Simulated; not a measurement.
## Charge state +1 of V_Cl in KCl (Fm-3m)

Aim: the structure, spin and electronic states of V_Cl in KCl (Fm-3m) with charge +1. The model is a cell of 32 host atoms with 1 Cl taken out.

Program: an electronic-structure code. Level of theory: plane-wave PAW DFT, PBE; relaxation and single points of a defect supercell at fixed charge in a uniform background. Results are calculated unless marked as measured.

**1. Set-up**

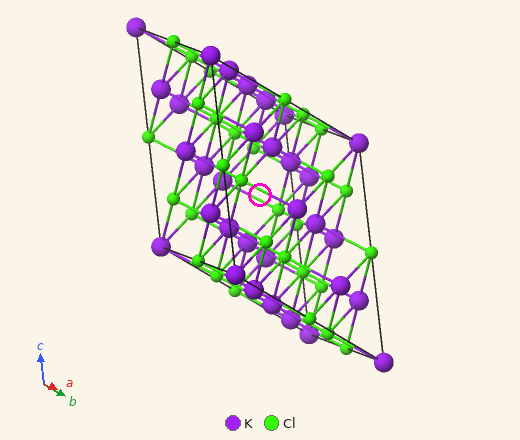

Start, viewed slightly off an axis; potassium purple, chlorine green. A ring marks the centre wherever it is empty. Some periodic images of atoms are drawn too.

The cell holds 31 atoms: 16 K and 15 Cl. Cell: a = 11.047 Å, b = 11.047 Å, c = 11.047 Å, α = 109.5°, β = 109.5°, γ = 109.5°. It derives from KCl (space group Fm-3m). Nearest the centre at fractional (0.500, 0.500, 0.500): K12 at 3.19 Å, K10 at 3.19 Å, K7 at 3.19 Å, K15 at 3.19 Å, K16 at 3.19 Å, K6 at 3.19 Å, Cl27 at 4.51 Å, Cl24 at 4.51 Å. The cell carries charge +1.

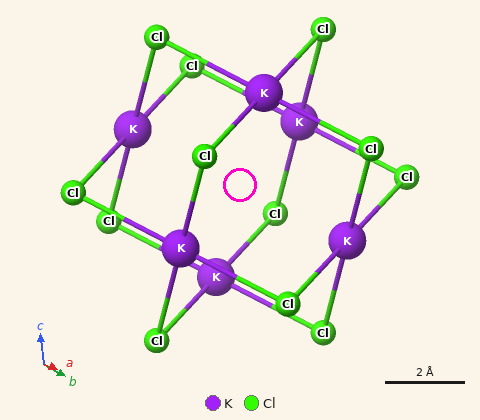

The atoms within 5 Å of the centre. A ring marks the centre wherever it is empty.

The host's dielectric constants go in as inputs: 2.28 for the electrons alone, 5.56 with the ions, computed on the host (DFPT, PBE).

The cell's shortest repeat is 11.0 Å.

**2. Relaxing the atoms, PBE**

Each atom starts 0.05 Å or so off its site in a random direction: a symmetric start keeps its symmetry, and would miss off-centre moves and Jahn–Teller distortions. Forces are taken at one point at (¼, ¼, ¼). The cell holds 1 electron fewer than the neutral one, with a uniform background that keeps it neutral on the whole.

Contents of qp1.relax/input.yaml:

```yaml
crystal:
  lattice:
    - [-6.37791323, 6.37791323, 6.37791323]
    - [6.37791323, -6.37791323, 6.37791323]
    - [6.37791323, 6.37791323, -6.37791323]
  atoms:
    - { symbol: K, position: [0.0, 0.0, 0.0] }
    - { symbol: K, position: [0.0, 0.25, 0.75] }
    - { symbol: K, position: [0.0, 0.5, 0.5] }
    - { symbol: K, position: [0.0, 0.75, 0.25] }
    - { symbol: K, position: [0.25, 0.0, 0.75] }
    - { symbol: K, position: [0.25, 0.25, 0.5] }
    - { symbol: K, position: [0.25, 0.5, 0.25] }
    - { symbol: K, position: [0.25, 0.75, 0.0] }
    - { symbol: K, position: [0.5, 0.0, 0.5] }
    - { symbol: K, position: [0.5, 0.25, 0.25] }
    - { symbol: K, position: [0.5, 0.5, 0.0] }
    - { symbol: K, position: [0.5, 0.75, 0.75] }
    - { symbol: K, position: [0.75, 0.0, 0.25] }
    - { symbol: K, position: [0.75, 0.25, 0.0] }
    - { symbol: K, position: [0.75, 0.5, 0.75] }
    - { symbol: K, position: [0.75, 0.75, 0.5] }
    - { symbol: Cl, position: [0.0, 0.0, 0.5] }
    - { symbol: Cl, position: [0.0, 0.25, 0.25] }
    - { symbol: Cl, position: [0.0, 0.5, 0.0] }
    - { symbol: Cl, position: [0.0, 0.75, 0.75] }
    - { symbol: Cl, position: [0.25, 0.0, 0.25] }
    - { symbol: Cl, position: [0.25, 0.25, 0.0] }
    - { symbol: Cl, position: [0.25, 0.5, 0.75] }
    - { symbol: Cl, position: [0.25, 0.75, 0.5] }
    - { symbol: Cl, position: [0.5, 0.0, 0.0] }
    - { symbol: Cl, position: [0.5, 0.25, 0.75] }
    - { symbol: Cl, position: [0.5, 0.5, 0.5] }
    - { symbol: Cl, position: [0.5, 0.75, 0.25] }
    - { symbol: Cl, position: [0.75, 0.0, 0.75] }
    - { symbol: Cl, position: [0.75, 0.25, 0.5] }
    - { symbol: Cl, position: [0.75, 0.5, 0.25] }
    - { symbol: Cl, position: [0.75, 0.75, 0.0] }
  supercell: [1, 1, 1]
  defects: [{ vacancy: 26 }]
total_charge: 1
basis:
  ecutwfc: 420
  xc_grid: 2
hamiltonian:
  xc: pbe
  pseudopotentials: { kind: paw, paw: { folder: soft_1 } }
kpoints:
  mp_grid: { grid: [1, 1, 1], shift: [0.25, 0.25, 0.25] }
scf:
  occupations: { method: fixed }
  max_iter: 80
output:
  forces: true
  charged_corrections: { epsilon: 2.28, static_epsilon: 5.56 }
relax:
  f_tol: 0.01
  max_steps: 80
  random_displacement: { amplitude: 0.05, seed: 3654 }
checkpoint:
  write: "../qp1.relax.run"
  compress: false
  write_wavefunctions: true
  write_every: 100000
```

The run is started by

```
dft run input.yaml --threads 4 --pin off --max-ram 15073MiB --backend cpu --events-out ev --progress --plain --runs-dir out
```

Numbers of over 12 decimals in the logs are rounded to 6 here.

The program printed:

```text
[... repeated set-up lines and file paths are left out, and long positions are rounded to six places ...]
Engine: dft, aarch64-unknown-linux-gnu
Pseudopotentials: kind: paw
Pseudopotential: K, paw, valence charge 9, recommended cutoff 420 eV (normal), soft_1/K.paw
Pseudopotential: Cl, paw, valence charge 7, recommended cutoff 420 eV (normal), soft_1/Cl.paw
Functional definition: PBE
  parameter kappa = 0.804
  parameter beta = 0.066725
  exchange = pbe_x(kappa = kappa, mu = beta*pi^2/3)
  correlation = pbe_c(beta = beta)
Crystal: 31 atoms, lattice volume = 1037.757 Å³
Basis set: ecut = 420 eV, 20377 PW (Γ), exchange–correlation on 150×150×150 points (8 copies of the dense FFT grid, shifted against one another)
Bands: 155, of which v1, the nominal top of the filled ones, is band 124 counted from 1 (123 counted from 0)
Symmetry: 1 space group operations
k-points: 1
Non-local potential: K, projectors of the file, l = 0: 3, l = 1: 2, l = 2: 2
Non-local potential: Cl, projectors of the file, l = 0: 2, l = 1: 2, l = 2: 1
PAW form: soft (Blöchl's): semilocal exchange-correlation on the pseudo side does not see the compensation charge
PAW one-centre angular grid: K, 110 points (default); XC on 64 Gauss nodes
PAW one-centre angular grid: Cl, 110 points (default); XC on 64 Gauss nodes
Initial density: superposition of atomic densities (chi_scale 0.1, normalization cell, long waves kept (reshape's long-wave potential 0.21 eV rms))
Initial wavefunctions: pseudopotential atomic-orbital guess
Functional: x = pbe(κ = 0.804, μ = 0.219515), c = pbe(β = 0.066725)
SCF iter   1: F=—  HF=-40874.186530 eV  |F-HF|=—  |Δ(HF+E_count)|=         —  Δρ=4.58e-2  dr2=3.43e1  ethr=3.10e-3  ⟨swp⟩=5.0  Hψ=451  notcnv=0  defer=27
preconditioner: auto → Resta (q_TF=auto, 2.149 Å⁻¹)  ε∞=2.4  [insulator: Δε(μ)=2.598 eV  Ē_g=14.234 eV  n_scr=176 (ndim 8)  ℏωp=16.9 eV  f_vac=0.000  ε∞_Penn≈2.4]
SCF iter   2: F=—  HF=-40861.293653 eV  |F-HF|=—  |Δ(HF+E_count)|=    1.29e1  Δρ=1.34e-2  dr2=3.93e0  ethr=3.10e-3  ⟨swp⟩=3.0  Hψ=298  notcnv=0  defer=27
SCF iter   3: F=—  HF=-40859.944508 eV  |F-HF|=—  |Δ(HF+E_count)|=    1.35e0  Δρ=5.60e-3  dr2=5.11e-1  ethr=1.59e-3  ⟨swp⟩=2.0  Hψ=256  notcnv=0  defer=27
SCF iter   4: F=—  HF=-40860.037482 eV  |F-HF|=—  |Δ(HF+E_count)|=   9.30e-2  Δρ=1.39e-3  dr2=4.03e-2  ethr=2.06e-4  ⟨swp⟩=4.0  Hψ=257  notcnv=0  defer=29
SCF iter   5: F=—  HF=-40860.067961 eV  |F-HF|=—  |Δ(HF+E_count)|=   3.05e-2  Δρ=3.34e-4  dr2=2.34e-3  ethr=1.63e-5  ⟨swp⟩=4.0  Hψ=233  notcnv=0  defer=29
SCF iter   6: F=—  HF=-40860.074042 eV  |F-HF|=—  |Δ(HF+E_count)|=   6.08e-3  Δρ=6.74e-5  dr2=6.57e-5  ethr=9.42e-7  ⟨swp⟩=4.0  Hψ=257  notcnv=0  defer=29
SCF iter   7: F=—  HF=-40860.074082 eV  |F-HF|=—  |Δ(HF+E_count)|=   3.99e-5  Δρ=2.48e-5  dr2=9.80e-6  ethr=2.65e-8  ⟨swp⟩=2.0  Hψ=238  notcnv=0  defer=29
SCF iter   8: F=-40860.074083 eV  HF=-40860.074083 eV  |F-HF|=5.43e-8  |Δ(HF+E_count)|=   7.26e-7  Δρ=6.30e-6  dr2=7.58e-7  ethr=1.01e-9  ⟨swp⟩=4.0  Hψ=453  notcnv=0
SCF 1 converged in 8 iterations: F = -40860.074083 eV  dr2 = 7.58e-7
  greatest PAW one-centre occupation: 0.987 electrons in one spin orbital (limit 2), on the K atom at site 1 (counted from 0), in its partial waves of l = 0
relax step   1: F+E_penalty+E_count = -40860.07408275 eV  Δ(F+E_penalty+E_count) = +0.000e0 eV  max|allowed force component| = 5.702e-1 eV/Å  Δτ_max = 0.0000 Å  (8 SCF iters, dr2 threshold 2.50e-6 eV, accepted)
[... the SCF cycles and remarks between the steps are left out from here to the last step ...]
relax step   2: F+E_penalty+E_count = -40860.56540073 eV  Δ(F+E_penalty+E_count) = -4.913e-1 eV  max|allowed force component| = 1.232e-1 eV/Å  Δτ_max = 0.1913 Å  (5 SCF iters, dr2 threshold 2.03e-5 eV, accepted)
relax step   3: F+E_penalty+E_count = -40860.60138581 eV  Δ(F+E_penalty+E_count) = -3.599e-2 eV  max|allowed force component| = 9.689e-3 eV/Å  Δτ_max = 0.0555 Å  (6 SCF iters, dr2 threshold 9.49e-7 eV, accepted)
iter 1 solved again at ethr=1.76e-10 eV; its pass at ethr=3.10e-3 eV (dr2=4.37e-7 eV) is discarded
SCF iter   1: F=—  HF=-40860.601390 eV  |F-HF|=—  |Δ(HF+E_count)|=         —  Δρ=5.45e-6  dr2=4.37e-7  ethr=1.76e-10  ⟨swp⟩=1.0  Hψ=379  notcnv=0  defer=27
SCF iter   2: F=-40860.601386 eV  HF=-40860.601386 eV  |F-HF|=9.52e-9  |Δ(HF+E_count)|=   4.03e-6  Δρ=1.74e-6  dr2=3.62e-8  ethr=4.03e-11  ⟨swp⟩=3.0  Hψ=549  notcnv=0
SCF 4 converged in 2 iterations: F = -40860.601386 eV  dr2 = 3.62e-8
relax step   4: F+E_penalty+E_count = -40860.60138599 eV  Δ(F+E_penalty+E_count) = -1.840e-7 eV  max|allowed force component| = 9.654e-3 eV/Å  Δτ_max = 0.0000 Å  (2 SCF iters, accepted)
NSCF: frozen V_eff on 1 k-points
the band table was solved once a step of the walk had ended and its energy, with any forces and stress, was formed, with the checks that follow a solve (882 applications of the Hamiltonian). They found nothing against the state; [...]
SCF converged after 2 iterations
Free energy (F): -40860.601386 eV
Harris-Foulkes:  -40860.601386 eV  (|F-HF|=9.52e-9)
Internal energy: -40860.601386 eV  (E = F + TS)
E sigma→0 (E₀):  -40860.601386 eV
Fermi energy:    0.373168 eV
--- Per-component energies (eV) ---
  E_band       = -2185.866277
  E_kinetic    = 6370.374127
  E_local      = -13915.015656  (includes V_loc(G=0)·N_el)
  E_nonlocal   = 669.774468
  E_hartree    = 4802.050176
  E_xc         = -3785.734044
  E_vxc        = -4401.949498  (∫ρ·V_xc dr)
  E_paw        = -22400.503310  (= ΣΔE_a)
  E_vpaw       = -513.153572  (= ΣTr[D̂ρ^β])
  E_aug_tail   = 0.001549  (compensation charges beyond the density's cutoff)
  E_ewald      = -12601.548696
  E_smearing   = -0.000000  (= −TS)
  E_closure    = 0.000000  (closes the sum)
  E_deformation_potential = 9.314514  (in the stress; not in F)
  Σ components = -40860.601386   (vs F -40860.601386, Δ=0.00e0)
--- Forces (eV/Å), atoms counted from 1 ---
  atom   1  K     -0.00089310     0.00251250     0.00023861
  atom   2  K      0.00062512     0.00151022    -0.00164883
  atom   3  K      0.00155168    -0.00112050     0.00011111
  atom   4  K      0.00163642    -0.00244805    -0.00203332
  atom   5  K      0.00035151     0.00239410    -0.00143855
  atom   6  K     -0.00037727     0.00192321     0.00709287
  atom   7  K      0.00225630     0.00583880    -0.00094355
  atom   8  K      0.00062435     0.00254747    -0.00133745
  atom   9  K      0.00221614     0.00027857    -0.00024175
  atom  10  K      0.00965240     0.00196349     0.00005310
  atom  11  K     -0.00212225    -0.00136597    -0.00077960
  atom  12  K     -0.00544274     0.00092364    -0.00082745
  atom  13  K     -0.00108130     0.00008775    -0.00089228
  atom  14  K     -0.00091144     0.00097801    -0.00215303
  atom  15  K      0.00139841    -0.00578145    -0.00109532
  atom  16  K      0.00252102    -0.00070695    -0.00950892
  atom  17  Cl     0.00017149    -0.00165254     0.00126477
  atom  18  Cl    -0.00216954     0.00036568     0.00223062
  atom  19  Cl     0.00147528    -0.00063309     0.00230025
  atom  20  Cl    -0.00251990    -0.00116963    -0.00040148
  atom  21  Cl    -0.00080346     0.00162689     0.00113738
  atom  22  Cl    -0.00080482    -0.00087150     0.00199214
  atom  23  Cl    -0.00033799     0.00025423     0.00364598
  atom  24  Cl    -0.00240041     0.00106802     0.00090436
  atom  25  Cl     0.00046505    -0.00257998     0.00034020
  atom  26  Cl     0.00117819     0.00099715     0.00051431
  atom  27  Cl    -0.00194755    -0.00141836     0.00018821
  atom  28  Cl    -0.00158478     0.00087497     0.00055532
  atom  29  Cl    -0.00075764    -0.00286164     0.00016263
  atom  30  Cl     0.00054164    -0.00180512     0.00033623
  atom  31  Cl    -0.00255305    -0.00175718     0.00026349
  max |Σ_I F_I| component: 4.22e-5 eV/Å
--- Charged-cell corrections in eV (Makov–Payne, q = +1.000 e, ε = 5.560) ---
  F (periodic)     = -40860.601386  (uncorrected; the corrections below are reported, never added to it)
  E_corr1          = +0.369444  (monopole, q²α_M/2εL)
  F Makov-Payne    = -40860.231942  (F + E_corr1; no measured alignment; for a localised charge, not one spread in a band: unchecked)
  no potential alignment in this run, which stands beside a crystal: run the host's input off dft write-host-input, and read the two finished runs by dft place-levels (neither reads a slab, a wire or a sheet, whose cell leaves a vacuum)
--- Band table (eV) ---
  k-point 0: bands = ["-26.9460", "-26.9452", "-26.9448", "-26.9434", [... 147 left out ...] "8.6310", "8.6925", "8.6931", "8.6937"]
--- Relaxed structure (4 steps of the walk, 4 accepted, 0 SCFs on fresh bases) ---
  F+E_penalty+E_count = -40860.60138599 eV   max|allowed force component| = 9.654e-3 eV/Å
  atoms:
    - { symbol: K, position: [-0.000513, 0.000575, 0.000230] }
    - { symbol: K, position: [-0.000218, 0.250369, 0.750144] }
    - { symbol: K, position: [-0.000142, 0.500460, 0.500419] }
    - { symbol: K, position: [0.000155, 0.750420, 0.250314] }
    - { symbol: K, position: [0.249923, 0.000627, 0.750229] }
    - { symbol: K, position: [0.234604, 0.235455, 0.500103] }
    - { symbol: K, position: [0.234871, 0.500378, 0.235241] }
    - { symbol: K, position: [0.249712, 0.750474, 8.126349577153302e-5] }
    - { symbol: K, position: [0.499711, 0.000388, 0.500127] }
    - { symbol: K, position: [0.499726, 0.235118, 0.234968] }
    - { symbol: K, position: [0.499956, 0.500647, 0.000578] }
    - { symbol: K, position: [0.499791, 0.765264, 0.765150] }
    - { symbol: K, position: [0.749901, 0.000582, 0.250447] }
    - { symbol: K, position: [0.749751, 0.250567, 0.000128] }
    - { symbol: K, position: [0.764898, 0.500565, 0.765302] }
    - { symbol: K, position: [0.765079, 0.765458, 0.500219] }
    - { symbol: Cl, position: [-4.1955338324212166e-5, 0.000389, 0.500302] }
    - { symbol: Cl, position: [0.007192, 0.254367, 0.254171] }
    - { symbol: Cl, position: [-0.000211, 0.500227, 0.000157] }
    - { symbol: Cl, position: [-0.007659, 0.746939, 0.746746] }
    - { symbol: Cl, position: [0.253398, 0.008037, 0.253916] }
    - { symbol: Cl, position: [0.253593, 0.254195, 0.008007] }
    - { symbol: Cl, position: [0.253447, 0.500282, 0.746563] }
    - { symbol: Cl, position: [0.253540, 0.746660, 0.500359] }
    - { symbol: Cl, position: [0.499962, 0.000281, 0.000221] }
    - { symbol: Cl, position: [0.499696, 0.254343, 0.746299] }
    - { symbol: Cl, position: [0.499880, 0.746755, 0.254313] }
    - { symbol: Cl, position: [0.745804, -0.007224, 0.746331] }
    - { symbol: Cl, position: [0.746091, 0.254298, 0.500456] }
    - { symbol: Cl, position: [0.746109, 0.500331, 0.254146] }
    - { symbol: Cl, position: [0.746121, 0.746769, -0.006983] }
```

Elapsed: 22 s, on 4 threads of Arm Neoverse V1, shared host; peak memory 1.2 GiB; 85 s of CPU time.

Relaxation path:

```tsv
step	energy less that of the first step (eV)	largest force component (eV/Å)
1	0.0000	0.5702
2	-0.4913	0.1232
3	-0.5273	0.0097
4	-0.5273	0.0097
```

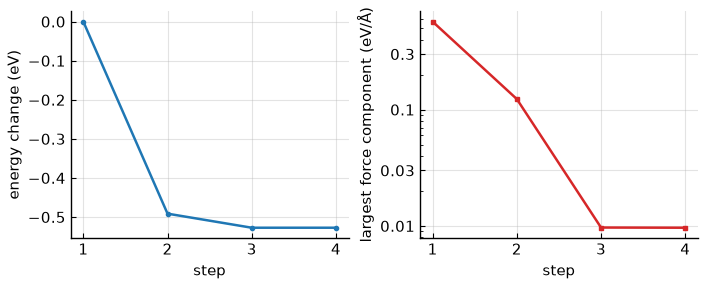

Energy and largest force along the relaxation.

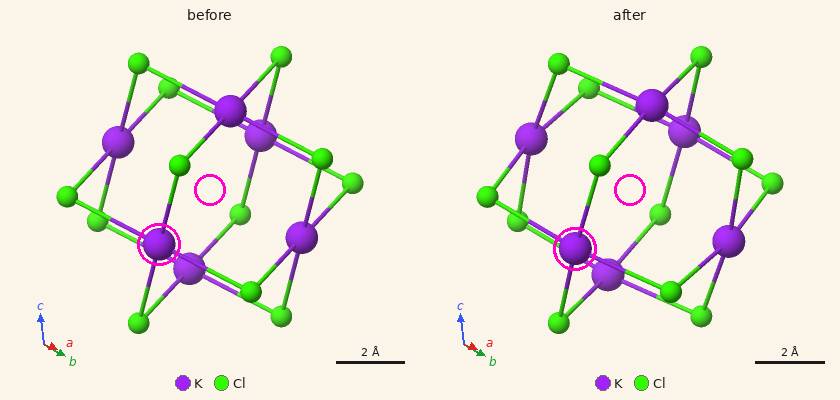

Before and after: the atoms that start within 5 Å of the centre. K10, which moves most, is ringed if it is among them. A ring with no atom in it marks the empty centre.

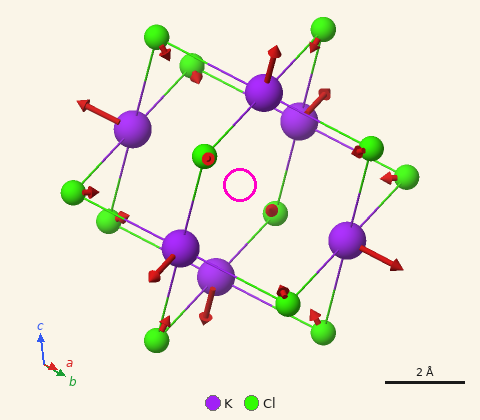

Displacements in the relaxation from the typed sites near the centre, exaggerated, the mean shift taken out; the longest in the cell stands for 0.19 Å. A ring marks the centre wherever it is empty.

The atoms that moved most (Å, from the sites as typed, ahead of the random displacement, the mean shift of all atoms taken out):

```tsv
atom	dx	dy	dz	length
K10	-0.195	0.000	-0.001	0.195
K16	-0.002	0.001	0.193	0.193
K6	0.000	-0.002	-0.192	0.192
K15	0.000	0.191	0.001	0.191
K7	-0.001	-0.191	0.000	0.191
K12	0.189	0.000	0.000	0.189
Cl26	0.000	-0.051	0.049	0.071
Cl27	0.002	0.050	-0.049	0.070
```

The relaxed structure:

```xyz
31
Lattice="-6.3779 6.3779 6.3779 6.3779 -6.3779 6.3779 6.3779 6.3779 -6.3779" Properties=species:S:1:pos:R:3 pbc="T T T"
K     0.0084   -0.0055   -0.0011
K     6.3826    3.1861   -3.1889
K     6.3844   -0.0012   -0.0006
K     6.3816   -3.1886    3.1906
K     3.1949    6.3749   -3.1869
K     3.1950    3.1842   -0.1916
K     3.1937   -0.1930    3.1890
K     3.1943   -3.1933    6.3786
K     0.0051    6.3744   -0.0002
K    -0.1890    3.1862    3.1882
K     0.0081   -0.0007    6.3781
K     6.5732    3.1869    3.1884
K    -3.1818    6.3764    3.1892
K    -3.1829    3.1846    6.3791
K     3.1951    6.5669    3.1900
K     3.1928    3.1879    6.5713
Cl    3.1936    3.1881   -3.1887
Cl    3.1975    0.0446    0.0471
Cl    3.1927   -3.1907    3.1881
Cl    9.5754   -0.0501   -0.0476
Cl    0.0546    3.1843    0.0480
Cl    0.0549    0.0472    3.1876
Cl    6.3358    3.1872    0.0457
Cl    6.3363    0.0462    3.1879
Cl   -3.1855    3.1883    3.1891
Cl    3.1950    6.3247    0.0494
Cl    3.1965    0.0474    6.3289
Cl   -0.0427    9.5628   -0.0494
Cl    0.0552    6.3285    3.1885
Cl    0.0534    3.1885    6.3288
Cl   -0.0404   -0.0487    9.5661
```

The largest force component ends at 0.0097 eV/Å, within the tolerance of 0.01 eV/Å. The energy fell by 0.53 eV, counted from the randomly displaced start.

Neighbours of the ideal centre at the end:

```tsv
atom	distance (Å)
K15	3.378
K10	3.378
K6	3.381
K7	3.382
K16	3.382
K12	3.384
Cl29	4.436
Cl26	4.437
Cl30	4.437
Cl21	4.437
Cl22	4.438
Cl20	4.441
Cl27	4.442
Cl28	4.445
Cl18	4.445
Cl31	4.447
```

[end of part 1 of 2]

[Logs are printed without paths, hosts, clocks, repeated set-up lines and the standing remarks that a program may print on its own settings, such as how far it seeks lower states.]

[Hosts, paths, dates, database ids (printed as entryN), source tags and the programs' standing remarks are cut or masked in the printed files.]

[A defect's name tells the site on which it was built; relaxed atoms can leave that site.]

[For some hosts the program warned that the k-mesh of the response run may be too coarse for force constants and the static dielectric constant; such warnings are not shown here.]
